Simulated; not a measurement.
# LiZn: a superstructure and its bands

LiZn, cubic, space group Fd3̄m (No. 227), a = 6.234 Å. Its primitive cell is four times as large as that of a simpler lattice with one atom a cell, if the elements that take turns on its sites are counted as one. The map shows how much of each wave vector k of the small cell the states hold. For this picture levels are drawn 160 meV wide (full width at half height); bright means much weight. Taken from an r²SCAN calculation by the program (a plane-wave cutoff of 500 eV and 10 × 10 × 10 k-points). Zero is the Fermi level. Labels are those of the small cell's zone, taken as ideal.

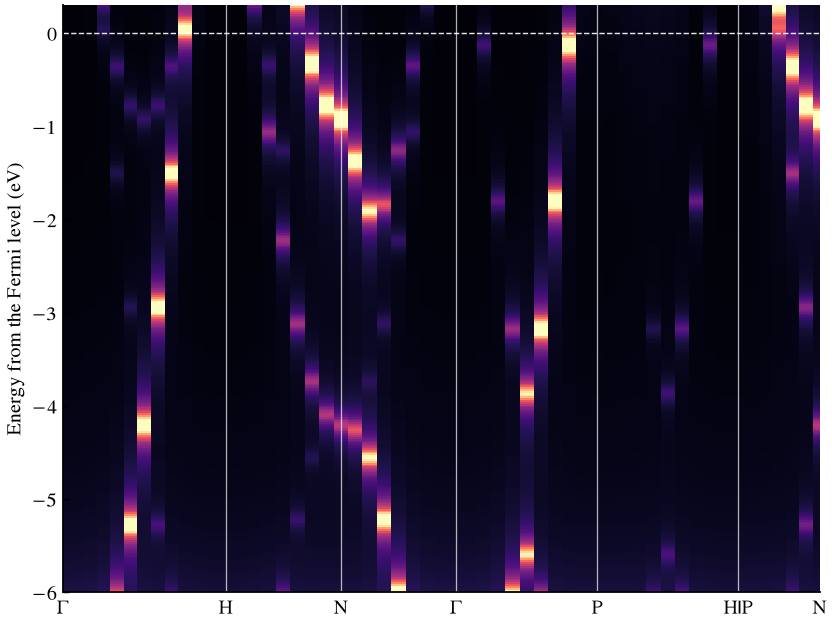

Between −5.0 eV and the Fermi level, 64 % of the weight lies in levels that hold at least 0.8 of a state (levels at one energy counted together), and 23 % in levels under half. Some bands run through, others break up into pieces. Deeper bands aren't counted, and may be mixed less or more.

Spin–orbit coupling is left out.

Run time: 5.1 s on 4 threads of Intel Xeon Platinum 8488C (Sapphire Rapids), shared host (SCF, states at listed k-points, bands and DOS, r2SCAN, LiZn, 4 atoms, k-mesh 10×10×10, cutoff 500 eV, dense mesh 14×14×14).
